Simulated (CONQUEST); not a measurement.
# Converge calculation, with input and output: Sn

System: Sn (P-1, 4 atoms in the cell).
Method: Kohn-Sham DFT of a periodic cell, LDA, PseudoDojo NC LDA, no spin polarisation (CONQUEST 1.3).

The structure derives from a Materials Project entry. It belongs to a series of runs on one base structure; here: basis = DZ.

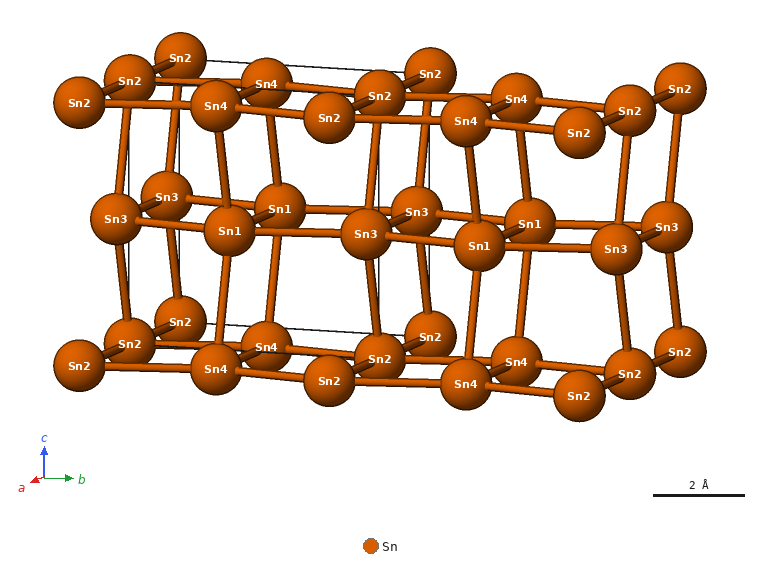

Figure 1. The input geometry (ball-and-stick view of the cell of the calculation, repeated 2 × 2 × 1, seen slightly off an axis; atoms are numbered from 1 in the order of the input).

The input
```
IO.Title Sn
IO.Coordinates coords.dat
IO.FractionalAtomicCoords T
IO.Iprint 2
IO.Iprint_init 1
General.NumberOfSpecies 1
General.PseudopotentialType hamann
AtomMove.TypeOfRun static
AtomMove.FullStress T
Grid.GridCutoff 120
DM.SolutionMethod diagon
Diag.MPMesh T
Diag.GammaCentred T
Diag.MPMeshX 6
Diag.MPMeshY 4
Diag.MPMeshZ 4
Diag.kT 0.00183747
minE.SCTolerance 1e-6
SC.MaxIters 100
IO.AtomChargeOutput T
%block ChemicalSpeciesLabel
1 118.710 Sn
%endblock
```

Machine: 1 thread of AMD EPYC (Zen 3), 189 GiB of memory available, shared host.

Run as:
```bash
OMP_NUM_THREADS=1 Conquest
```

What the program printed
```
Simulation cell dimensions:     6.0445 a0 x    11.1121 a0 x    11.1121 a0

      Atomic coordinates (a0)
         Atom         X         Y         Z  Species
            1    2.9781    5.5958    5.5724        1
            2    6.0004    0.0397    0.0164        1
            3    1.5101    0.0112    5.5183        1
            4    4.5323    5.5673   11.0744        1

         Monkhorst-Pack mesh:   6 x   4 x   4 gamma-centred
        This calculation includes non-local pseudopotentials,
         with a maximum core radius of      7.49378415

    Job title: Sn
    Job to be run: static calculation

    Ground state search:
      Support functions represented with PAO basis
      1:1 PAO to SF mapping
      Non-spin-polarised electrons
      Solving for the K matrix using diagonalisation
      Using Fermi-Dirac smearing

    Integration grid size:     32 x   60 x   60

    Integration grid spacing:  0.189 a0 x 0.185 a0 x 0.185 a0

    Number of species:  1
    --------------------------------------------------------
    |   #  mass (au)  Charge (e)  SF Rad (a0)  NSF  Label  |
    --------------------------------------------------------
    |   1    118.710      14.000        7.744   13  Sn     |
    --------------------------------------------------------
          SCF tolerance:                 0.00000100
          SCF iterations:               100

    LibXC version:  6. 2. 2
    Using the LDA functional Slater exchange
    Using the LDA functional Perdew & Wang

           radial cut-off to be used is taken to be max PAO cut-off radius for this species:    7.493784

           greatest ang. mom. for making density from PAOs:  2
    Minimum blocs/proc is     1800. Maximum blocs/proc is     1800
    set_atom_dens: In set_atomic_density, electrons :      56.000000000000
 matrix_size & matrix_size_padH =           52          52

    Screened ion int: energy:    -235.887255877803 Ha

    new_SC_potl: Starting.  Tolerance:  0.10000E-05

    PulayMixSC: Starting Pulay mixing, A_up =  0.500 A_dn =  0.500
    PulayMixSC: Spin non-polarised calculation.
          Harris-Foulkes Energy            :      -314.230239915199263 Ha
          GroundState Energy (E-(1/2)TS)   :      -314.230679461807313 Ha
          Free Energy (E-TS)               :      -314.231119008415305 Ha
          DFT Total Energy                 :      -314.226763280442242 Ha
          Total number of electrons        :        56.000000000000192
    PulayMixSC: Pulay iteration     1 residual:              0.50498E-03
          Harris-Foulkes Energy            :      -314.227793839967262 Ha
          GroundState Energy (E-(1/2)TS)   :      -314.228231258239703 Ha
          Free Energy (E-TS)               :      -314.228668676512143 Ha
          DFT Total Energy                 :      -314.227195828749416 Ha
          Total number of electrons        :        56.000032717672354
    PulayMixSC: Pulay iteration     2 residual:              0.22242E-03
          Harris-Foulkes Energy            :      -314.227282975454273 Ha
          GroundState Energy (E-(1/2)TS)   :      -314.227719749487107 Ha
          Free Energy (E-TS)               :      -314.228156523519942 Ha
          DFT Total Energy                 :      -314.227281647834275 Ha
          Total number of electrons        :        56.000062359575708
    PulayMixSC: Pulay iteration     3 residual:              0.18472E-04
          Harris-Foulkes Energy            :      -314.227282027523700 Ha
          GroundState Energy (E-(1/2)TS)   :      -314.227718812553121 Ha
          Free Energy (E-TS)               :      -314.228155597582543 Ha
          DFT Total Energy                 :      -314.227281980427506 Ha
          Total number of electrons        :        56.000064197827840
    PulayMixSC: Pulay iteration     4 residual:              0.28069E-05
          Harris-Foulkes Energy            :      -314.227281706262772 Ha
          GroundState Energy (E-(1/2)TS)   :      -314.227718497597891 Ha
          Free Energy (E-TS)               :      -314.228155288933067 Ha
          DFT Total Energy                 :      -314.227281706138058 Ha
          Total number of electrons        :        56.000065213613091
    PulayMixSC: Pulay iteration     5 residual:              0.23298E-06
    PulayMixSC: Reached SCF tolerance of  0.23298E-06 after      5 iterations
      | Number of electrons      =        56.000065
      |* band energy as 2Tr[K.H] =       -42.690903577713030 Ha
      |  screened ion-ion energy =      -235.887255877803284 Ha
      |  Ha correction           =         0.919813752943052 Ha
      |  XC correction           =       -36.568936022930856 Ha
      | GS Energy as E-(1/2)TS   =      -314.227718497597891 Ha
      | Free Energy as E-TS      =      -314.228155288933067 Ha
      |* Harris-Foulkes energy   =      -314.227281706262772 Ha
      |* DFT total energy        =      -314.227281706138058 Ha
      |  estimated accuracy      =        -0.000000000124714 Ha

    force: Forces on atoms (Ha/a0)
    force:  Atom   X              Y              Z
    force:     1  -0.0000033872  -0.0011562763  -0.0021156629
    force:     2  -0.0000033872  -0.0011562763  -0.0021156629
    force:     3  -0.0002232278   0.0012787308   0.0021261543
    force:     4  -0.0002232278   0.0012787308   0.0021261543

    force: Maximum force :        0.00212615(Ha/a0) on atom         4 in z direction
    force: Force Residual:        0.00245138 Ha/a0
    force: Total stress:          2.30425267     0.05863363    -0.14400796 GPa
                             0.05863363     0.60902384    -0.01836403
                            -0.14400796    -0.01836403     0.58766166
    force: Average pressure:     -1.16697939 GPa

    force: Finished force
    get_E_and_F: Change in energy during last step of electronic optimisation:  0.32126E-06

    BIBLIOGRAPHY: Please consider citing the following references in the conquest.bib file

    CONQUEST:         Bowler2002pt, Miyazaki2004, Nakata2020
    Basis:            Bowler2019
    DM:               Bowler:2006xr
    Pseudopotentials: Hamann2013, Bowler2019
    XC references from LibXC:
      P. A. M. Dirac.,  Math. Proc. Cambridge Philos. Soc. 26, 376 (1930)
```

File coords.dat
```
    6.0444854996     0.0000000000     0.0000000000
    0.0000000000    11.1121204577     0.0000000000
    0.0000000000     0.0000000000    11.1121204577
4
  0.4927015000   0.5035745000   0.5014715000 1 T T T
  0.9927015000   0.0035745000   0.0014715000 1 T T T
  0.2498245000   0.0010105000   0.4966045000 1 T T T
  0.7498245000   0.5010105000   0.9966045000 1 T T T
```

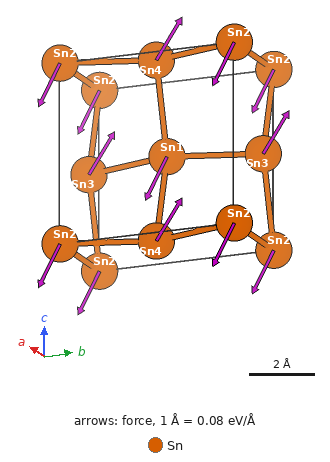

Figure 2. Forces on the atoms as pink arrows (ball-and-stick view of the cell of the calculation, seen at an oblique angle; atoms are numbered from 1 in the order of the input). The largest act on Sn3, Sn4 (0.13 eV/Å); Sn1, Sn2 (0.12 eV/Å). The geometry is not a stationary point of this energy.

Summary

- outcome: converged
- space group (tolerance 0.01 Å): P-1 (2)
- electrons treated: 56
- free energy: −8550.5837 eV
- Fermi energy of the self-consistent step: −4.173 eV
- gap on the k-point mesh: none (metallic)
- pressure: −1.17 GPa
- largest force (length of the vector): 0.128 eV/Å
- wall time: 74 s
- peak memory: 0.61 GiB

Points of doubt noted for this run: small atomic basis.
